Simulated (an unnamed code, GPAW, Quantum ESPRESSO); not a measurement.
# Simulated XPS, UPS and emission spectra of Al2Cu, part 6 of 7

What would valence photoemission of Al2Cu look like, and what sets its shape?

unnamed code, Quantum ESPRESSO 7.5 and GPAW 26.7.0; DFT, LDA, plane-wave PAW, default files, scalar-relativistic (the session's first sound run).

So far. Step 2 (The base run): At this lattice the functional leaves a pressure of -6.5 GPa, which narrows the bands against the functional's own equilibrium. At the Fermi level the DOS is 2.02 states/eV a cell, and on the broadened curves Al 3p holds 59 % of the total there. Step 5 (The same cell in Quantum ESPRESSO): The run ends at a pressure of -6.33 GPa, with forces up to 0.12 eV/Å.

## (8) Quantum ESPRESSO: bands

Level of this step: DFT, LDA, plane waves, ultrasoft GBRV pseudopotentials, scalar-relativistic (Quantum ESPRESSO).

The bands are solved at chosen points on the fixed potential.

Contents of bands.in:

```
&control
  calculation = 'bands'
  prefix = 'pes'
  outdir = './tmp'
  pseudo_dir = './pp'
  verbosity = 'high'
/
&system
  ibrav = 0
  nat = 6
  ntyp = 2
  ecutwfc = 40.0
  ecutrho = 200.0
  occupations = 'smearing'
  nbnd = 41
  smearing = 'fd'
  degauss = 0.00367
/
&electrons
  conv_thr = 3.6e-08
  mixing_beta = 0.5
  electron_maxstep = 120
  diago_full_acc = .true.
/
ATOMIC_SPECIES
Cu 63.5460 cu_lda_v1.2.uspp.F.UPF
Al 26.9815 al_lda_v1.uspp.F.UPF
CELL_PARAMETERS angstrom
 -3.033500000 3.033500000 2.438500000
 3.033500000 -3.033500000 2.438500000
 3.033500000 3.033500000 -2.438500000
ATOMIC_POSITIONS crystal
Cu 0.250000000 0.250000000 0.000000000
Cu 0.750000000 0.750000000 0.000000000
Al 0.341900000 0.158100000 0.500000000
Al 0.841900000 0.341900000 0.183800000
Al 0.658100000 0.841900000 0.500000000
Al 0.158100000 0.658100000 0.816200000
K_POINTS crystal
91
 0.00000000 0.00000000 0.00000000 1
 0.00000000 0.00000000 0.04545455 1
 0.00000000 0.00000000 0.09090909 1
 0.00000000 0.00000000 0.13636364 1
 0.00000000 0.00000000 0.18181818 1
 0.00000000 0.00000000 0.22727273 1
 ! [... 83 more points ...]
 0.00000000 0.04545455 0.00000000 1
 0.00000000 0.00000000 0.00000000 1
```

Started as:

```console
$ OMP_NUM_THREADS=1 mpirun -n 4 pw.x -nk 4 -in bands.in > bands.out
```

Output:

```text
[banner, memory and clock lines left out]
Program PWSCF v.7.5 starts

          URL

     Atomic positions and unit cell read from directory:
     ./tmp/pes.save/

     Message from routine setup:
     using ibrav=0 with symmetry is DISCOURAGED, use correct ibrav instead

     G-vector sticks info

     bravais-lattice index     =            0
     lattice parameter (alat)  =       9.3251  a.u.
     unit-cell volume          =     605.7136 (a.u.)^3
     number of atoms/cell      =            6
     number of atomic types    =            2
     number of electrons       =        50.00
     number of Kohn-Sham states=           41
     kinetic-energy cutoff     =      40.0000  Ry
     charge density cutoff     =     200.0000  Ry
     Exchange-correlation= SLA  PZ   NOGX NOGC
                           (   1   1   0   0   0   0   0)

     celldm(1)=   9.325090  celldm(2)=   0.000000  celldm(3)=   0.000000
     celldm(4)=   0.000000  celldm(5)=   0.000000  celldm(6)=   0.000000

     crystal axes: (cart. coord. in units of alat)
               a(1) = (  -0.614738   0.614738   0.494161 )
               a(2) = (   0.614738  -0.614738   0.494161 )
               a(3) = (   0.614738   0.614738  -0.494161 )

     reciprocal axes: (cart. coord. in units 2 pi/alat)
               b(1) = (  0.000000  0.813355  1.011816 )
               b(2) = (  0.813355  0.000000  1.011816 )
               b(3) = (  0.813355  0.813355  0.000000 )

     PseudoPot. # 1 for Cu read from file:
     ./pp/cu_lda_v1.2.uspp.F.UPF
     Pseudo is Ultrasoft + core correction, Zval = 19.0
     Generated by new atomic code, or converted to UPF format
     Using radial grid of  867 points,  6 beta functions with:
                l(1) =   0
                l(2) =   0
                l(3) =   1
                l(4) =   1
                l(5) =   2
                l(6) =   2
     Q(r) pseudized with  8 coefficients,  rinner =    1.150   1.150   1.150
                                                       1.150   1.150

     PseudoPot. # 2 for Al read from file:
     ./pp/al_lda_v1.uspp.F.UPF
     Pseudo is Ultrasoft + core correction, Zval =  3.0
     Generated by new atomic code, or converted to UPF format
     Using radial grid of  893 points,  3 beta functions with:
                l(1) =   0
                l(2) =   1
                l(3) =   2
     Q(r) pseudized with  8 coefficients,  rinner =    0.900   0.900   0.900
                                                       0.900   0.900

     atomic species   valence    mass     pseudopotential
     Cu               19.00    63.54600     Cu( 1.00)
     Al                3.00    26.98150     Al( 1.00)

     16 Sym. Ops., with inversion, found ( 8 have fractional translation)

                                    s                        frac. trans.

      isym =  1     identity

 cryst.   s( 1) = (     1          0          0      )
                  (     0          1          0      )
                  (     0          0          1      )

 cart.    s( 1) = (  1.0000000  0.0000000  0.0000000 )
                  (  0.0000000  1.0000000 -0.0000000 )
                  (  0.0000000  0.0000000  1.0000000 )

      isym =  2     180 deg rotation - cart. axis [0,0,1]

 cryst.   s( 2) = (     0          1          0      )
                  (     1          0          0      )
                  (    -1         -1         -1      )

 cart.    s( 2) = ( -1.0000000 -0.0000000  0.0000000 )
                  ( -0.0000000 -1.0000000 -0.0000000 )
                  ( -0.0000000 -0.0000000  1.0000000 )

      isym =  3     180 deg rotation - cart. axis [0,1,0]

 cryst.   s( 3) = (     0          0          1      )    f =(  0.5000000 )
                  (    -1         -1         -1      )       (  0.5000000 )
                  (     1          0          0      )       (  0.0000000 )

 cart.    s( 3) = ( -1.0000000  0.0000000 -0.0000000 )    f =(  0.0000000 )
                  ( -0.0000000  1.0000000  0.0000000 )       (  0.0000000 )
                  ( -0.0000000  0.0000000 -1.0000000 )       (  0.4941611 )

      isym =  4     180 deg rotation - cart. axis [1,0,0]

 cryst.   s( 4) = (    -1         -1         -1      )    f =(  0.5000000 )
                  (     0          0          1      )       (  0.5000000 )
                  (     0          1          0      )       (  0.0000000 )

 cart.    s( 4) = (  1.0000000 -0.0000000 -0.0000000 )    f =(  0.0000000 )
                  (  0.0000000 -1.0000000  0.0000000 )       (  0.0000000 )
                  ( -0.0000000 -0.0000000 -1.0000000 )       (  0.4941611 )

      isym =  5     180 deg rotation - cart. axis [1,1,0]

 cryst.   s( 5) = (    -1          0          0      )    f =(  0.5000000 )
                  (     0         -1          0      )       (  0.5000000 )
                  (     1          1          1      )       (  0.0000000 )

 cart.    s( 5) = (  0.0000000  1.0000000 -0.0000000 )    f =(  0.0000000 )
                  (  1.0000000  0.0000000  0.0000000 )       (  0.0000000 )
                  (  0.0000000  0.0000000 -1.0000000 )       (  0.4941611 )

      isym =  6     180 deg rotation - cart. axis [1,-1,0]

 cryst.   s( 6) = (     0         -1          0      )    f =(  0.5000000 )
                  (    -1          0          0      )       (  0.5000000 )
                  (     0          0         -1      )       (  0.0000000 )

 cart.    s( 6) = ( -0.0000000 -1.0000000 -0.0000000 )    f =(  0.0000000 )
                  ( -1.0000000 -0.0000000  0.0000000 )       (  0.0000000 )
                  ( -0.0000000 -0.0000000 -1.0000000 )       (  0.4941611 )

      isym =  7      90 deg rotation - cart. axis [0,0,-1]

 cryst.   s( 7) = (     1          1          1      )
                  (     0          0         -1      )
                  (    -1          0          0      )

 cart.    s( 7) = ( -0.0000000  1.0000000  0.0000000 )
                  ( -1.0000000  0.0000000 -0.0000000 )
                  ( -0.0000000  0.0000000  1.0000000 )

      isym =  8      90 deg rotation - cart. axis [0,0,1]

 cryst.   s( 8) = (     0          0         -1      )
                  (     1          1          1      )
                  (     0         -1          0      )

 cart.    s( 8) = (  0.0000000 -1.0000000  0.0000000 )
                  (  1.0000000 -0.0000000 -0.0000000 )
                  (  0.0000000  0.0000000  1.0000000 )

      isym =  9     inversion

 cryst.   s( 9) = (    -1          0          0      )
[...]
cart.    s( 9) = ( -1.0000000 -0.0000000 -0.0000000 )
[...]
isym = 10     inv. 180 deg rotation - cart. axis [0,0,1]

 cryst.   s(10) = (     0         -1          0      )
[...]
Computing kpt #:     4  of    23 on this pool

     Computing kpt #:     5  of    23 on this pool

     Computing kpt #:     6  of    23 on this pool

     Computing kpt #:     7  of    23 on this pool

     Computing kpt #:     8  of    23 on this pool

     Computing kpt #:     9  of    23 on this pool

     Computing kpt #:    10  of    23 on this pool

     Computing kpt #:    11  of    23 on this pool

     Computing kpt #:    12  of    23 on this pool

     Computing kpt #:    13  of    23 on this pool

     Computing kpt #:    14  of    23 on this pool

     Computing kpt #:    15  of    23 on this pool

     Computing kpt #:    16  of    23 on this pool

     Computing kpt #:    17  of    23 on this pool

     Computing kpt #:    18  of    23 on this pool

     Computing kpt #:    19  of    23 on this pool

     Computing kpt #:    20  of    23 on this pool

     Computing kpt #:    21  of    23 on this pool

     Computing kpt #:    22  of    23 on this pool

     Computing kpt #:    23  of    23 on this pool

     ethr =  7.20E-11,  avg # of iterations = 46.2

     End of band structure calculation

          k = 0.0000 0.0000 0.0000 (  2597 PWs)   bands (ev):

  -103.0086-102.9992 -60.8504 -60.8504 -60.8441 -60.8413 -60.8413 -60.7459
    -0.9166   4.5138   4.7126   4.7126   4.7165   5.6321   5.7699   6.0729
     6.3702   6.6237   6.6237   6.9055   6.9055   7.8178   8.4631   8.6661
     8.6661   9.0457   9.3546   9.9351  11.2260  11.2260  11.4549  15.0022
    15.0022  15.6135  15.8993  21.4231  22.4027  22.5588  22.5588  22.6072
    22.9868

          k = 0.0370 0.0370 0.0000 (  2591 PWs)   bands (ev):

  -103.0086-102.9992 -60.8504 -60.8504 -60.8441 -60.8413 -60.8413 -60.7459
    -0.8997   4.4949   4.7067   4.7093   4.7180   5.6219   5.7728   6.0671
     6.3516   6.6235   6.6237   6.6920   6.9301   7.9930   8.4185   8.5859
     8.6864   9.0920   9.3877  10.0426  11.2773  11.2939  11.4904  14.6193
    14.6966  16.0178  16.2398  21.3510  21.8908  22.1989  22.8791  22.9095
    22.9108

          k = 0.0739 0.0739 0.0000 (  2589 PWs)   bands (ev):

  -103.0086-102.9992 -60.8504 -60.8504 -60.8441 -60.8413 -60.8413 -60.7459
    -0.8492   4.4153   4.6924   4.6979   4.7340   5.5939   5.7814   6.0465
     6.3043   6.3221   6.6230   6.6238   7.0014   8.2325   8.2970   8.3992
     8.7415   9.1292   9.6183  10.3113  11.4246  11.4853  11.5971  14.0596
    14.1944  16.6393  16.8476  21.1022  21.2525  21.7796  22.6366  22.6586
    22.9986

          k = 0.1109 0.1109 0.0000 (  2599 PWs)   bands (ev):

  -103.0086-102.9992 -60.8504 -60.8504 -60.8441 -60.8413 -60.8413 -60.7459
    -0.7650   4.2320   4.6770   4.6958   4.7601   5.5539   5.7957   6.0018
     6.0020   6.2499   6.6222   6.6238   7.1129   8.1253   8.1771   8.3706
     8.8176   9.0881  10.1035  10.6699  11.6528  11.7728  11.7759  13.5068
    13.7054  17.2867  17.5161  20.5895  20.6418  21.3118  22.1103  22.4887
    22.6764

          k = 0.1479 0.1479 0.0000 (  2602 PWs)   bands (ev):

  -103.0086-102.9992 -60.8504 -60.8504 -60.8441 -60.8413 -60.8413 -60.7459
[...]
22.4068

          k = 0.1849 0.1849 0.0000 (  2598 PWs)   bands (ev):

  -103.0086-102.9992 -60.8504 -60.8504 -60.8441 -60.8413 -60.8413 -60.7459
[...]
22.3752

          k = 0.2218 0.2218 0.0000 (  2590 PWs)   bands (ev):

  -103.0086-102.9992 -60.8504 -60.8504 -60.8441 -60.8413 -60.8413 -60.7459
[...]
22.3607

          k = 0.2588 0.2588 0.0000 (  2598 PWs)   bands (ev):

  -103.0086-102.9992 -60.8504 -60.8504 -60.8441 -60.8413 -60.8413 -60.7459
[...]
21.8291

          k = 0.2958 0.2958 0.0000 (  2596 PWs)   bands (ev):

  -103.0086-102.9992 -60.8504 -60.8504 -60.8441 -60.8413 -60.8413 -60.7459
[...]
21.9410

          k = 0.3327 0.3327 0.0000 (  2598 PWs)   bands (ev):

  -103.0086-102.9992 -60.8504 -60.8504 -60.8441 -60.8413 -60.8413 -60.7459
[...]
22.4034

          k = 0.3697 0.3697 0.0000 (  2590 PWs)   bands (ev):

  -103.0086-102.9992 -60.8504 -60.8504 -60.8441 -60.8413 -60.8413 -60.7459
[...]
22.9293

          k = 0.4067 0.4067 0.0000 (  2584 PWs)   bands (ev):

  -103.0086-102.9992 -60.8504 -60.8504 -60.8441 -60.8413 -60.8413 -60.7459
[...]
23.1507

          k = 0.4436 0.3697 0.0000 (  2580 PWs)   bands (ev):

  -103.0086-102.9992 -60.8504 -60.8504 -60.8441 -60.8413 -60.8413 -60.7459
[...]
23.0142

          k = 0.4806 0.3327 0.0000 (  2586 PWs)   bands (ev):

  -103.0086-102.9992 -60.8504 -60.8504 -60.8441 -60.8413 -60.8413 -60.7459
[...]
22.6613

          k = 0.5176 0.2958 0.0000 (  2586 PWs)   bands (ev):

  -103.0086-102.9992 -60.8504 -60.8504 -60.8441 -60.8413 -60.8413 -60.7459
[...]
22.2592

          k = 0.5546 0.2588 0.0000 (  2594 PWs)   bands (ev):

  -103.0086-102.9992 -60.8504 -60.8504 -60.8441 -60.8413 -60.8413 -60.7459
[...]
21.8635

          k = 0.5915 0.2218-0.0000 (  2572 PWs)   bands (ev):

[...]
k = 0.6655 0.1479-0.0000 (  2586 PWs)   bands (ev):

[...]
k = 0.7394 0.0739-0.0000 (  2580 PWs)   bands (ev):

[...]
k = 0.7394-0.0000 0.0000 (  2578 PWs)   bands (ev):

[...]
k = 0.6655 0.0000-0.0000 (  2580 PWs)   bands (ev):

[...]
k = 0.5176-0.0000-0.0000 (  2586 PWs)   bands (ev):

[...]
k = 0.3697 0.0000-0.0000 (  2589 PWs)   bands (ev):

[...]
k = 0.0739-0.0000 0.0000 (  2595 PWs)   bands (ev):

[...]
k =-0.0000-0.0000 0.2271 (  2601 PWs)   bands (ev):

[...]
k =-0.0000-0.0000 0.4543 (  2605 PWs)   bands (ev):

[...]
k =-0.0000-0.0000 0.6814 (  2589 PWs)   bands (ev):

[...]
k = 0.8134-0.0000 0.0976 (  2606 PWs)   bands (ev):

[...]
k = 0.8134-0.0000 0.0325 (  2590 PWs)   bands (ev):

[...]
23.1508

          k = 0.4067 0.4067 0.0460 (  2584 PWs)   bands (ev):

  -103.0085-102.9992 -60.8503 -60.8503 -60.8436 -60.8414 -60.8413 -60.7464
[...]
22.9328

          k = 0.4067 0.4067 0.0920 (  2576 PWs)   bands (ev):

  -103.0084-102.9994 -60.8502 -60.8502 -60.8421 -60.8415 -60.8415 -60.7479
[...]
22.4275

          k = 0.4067 0.4067 0.1380 (  2570 PWs)   bands (ev):

  -103.0081-102.9996 -60.8500 -60.8499 -60.8417 -60.8417 -60.8397 -60.7503
[...]
21.8770

          k = 0.4067 0.4067 0.1840 (  2582 PWs)   bands (ev):

  -103.0078-102.9999 -60.8497 -60.8496 -60.8421 -60.8420 -60.8363 -60.7537
[...]
21.3915

          k = 0.4067 0.4067 0.2300 (  2578 PWs)   bands (ev):

  -103.0074-103.0003 -60.8493 -60.8493 -60.8424 -60.8424 -60.8321 -60.7579
[...]
20.7415

          k = 0.4067 0.4067 0.2759 (  2586 PWs)   bands (ev):

  -103.0069-103.0008 -60.8488 -60.8488 -60.8429 -60.8429 -60.8272 -60.7629
[...]
5.8715   5.9899   6.0944   6.1543   6.3348   6.3872   9.1258   9.1928
    10.9290  10.9638  11.3152  11.5817  12.4088  12.4626  13.1362  13.8201
    17.3608  17.6174  17.8137  18.4376  18.9332  19.1493  19.6816  19.9422
    20.1000

          k = 0.4067 0.4067 0.3219 (  2570 PWs)   bands (ev):

  -103.0064-103.0013 -60.8483 -60.8483 -60.8434 -60.8434 -60.8216 -60.7685
     1.6172   1.7727   3.5690   3.7876   5.2029   5.2938   5.4706   5.7317
     5.8362   5.9489   6.0400   6.0406   6.2229   6.3242   9.3009   9.4346
    11.0507  11.0917  11.4196  12.0131  12.0478  12.5997  12.8168  13.6900
    17.5421  17.7171  17.7647  18.3920  18.8899  19.4567  19.5687  19.9170
    20.4017

          k = 0.4067 0.4067 0.3679 (  2592 PWs)   bands (ev):

  -103.0058-103.0019 -60.8477 -60.8477 -60.8440 -60.8439 -60.8154 -60.7746
     1.8130   1.9423   3.3142   3.4544   5.3049   5.3629   5.5131   5.7577
[... further rows ...]
```

Electronic bands along the path, in eV, zero at the Fermi level; # counts the bands kept:

| point | #13 | #14 | #15 | #16 | #17 | #18 | #19 | #20 |
| --- | --- | --- | --- | --- | --- | --- | --- | --- |
| Γ | -2.90 | -1.99 | -1.34 | -1.14 | -1.14 | -0.76 | -0.45 | 0.13 |
| X | -2.81 | -2.73 | -1.43 | -1.25 | -1.04 | -0.63 | 0.80 | 1.22 |
| M | -3.31 | -3.19 | -3.19 | -1.77 | 2.50 | 2.98 | 2.98 | 3.38 |
| Γ | -2.90 | -1.99 | -1.34 | -1.14 | -1.14 | -0.76 | -0.45 | 0.13 |
| Z | -3.27 | -3.22 | -3.22 | -1.01 | 1.47 | 1.78 | 1.78 | 2.03 |
| jump to Z0 | -3.27 | -3.22 | -3.22 | -1.01 | 1.47 | 1.78 | 1.78 | 2.03 |
| M | -3.31 | -3.19 | -3.19 | -1.77 | 2.50 | 2.98 | 2.98 | 3.38 |
| jump to X | -2.81 | -2.73 | -1.43 | -1.25 | -1.04 | -0.63 | 0.80 | 1.22 |
| P | -3.71 | -3.71 | 0.39 | 0.39 | 0.78 | 0.78 | 1.91 | 1.91 |
| N | -3.06 | -3.06 | -2.56 | -2.56 | 0.23 | 0.23 | 4.01 | 4.01 |
| Γ | -2.90 | -1.99 | -1.34 | -1.14 | -1.14 | -0.76 | -0.45 | 0.13 |

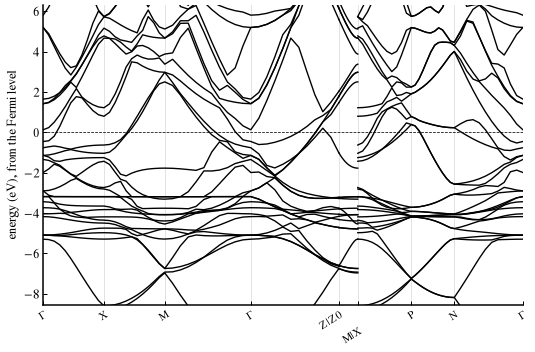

Electronic bands along the path.

Of the bands kept, 5 cross the Fermi level on this path.

[end of part 6 of 7]

[Logs are printed without paths, hosts, clocks, repeated set-up lines and the standing remarks that a program may print on its own settings, such as how far it seeks lower states.]

[Hosts, paths, dates, database ids (printed as entryN), source tags and the programs' standing remarks are cut or masked in the printed files.]

[Maps of the electrostatic potential energy from the unnamed code leave out the sawtooth potential of an applied field or a dipole correction, so their vacuum need not be flat; work functions include it.]

[Peak lists hold at most the 14 tallest peaks of each spectrum; further lines can be left out.]
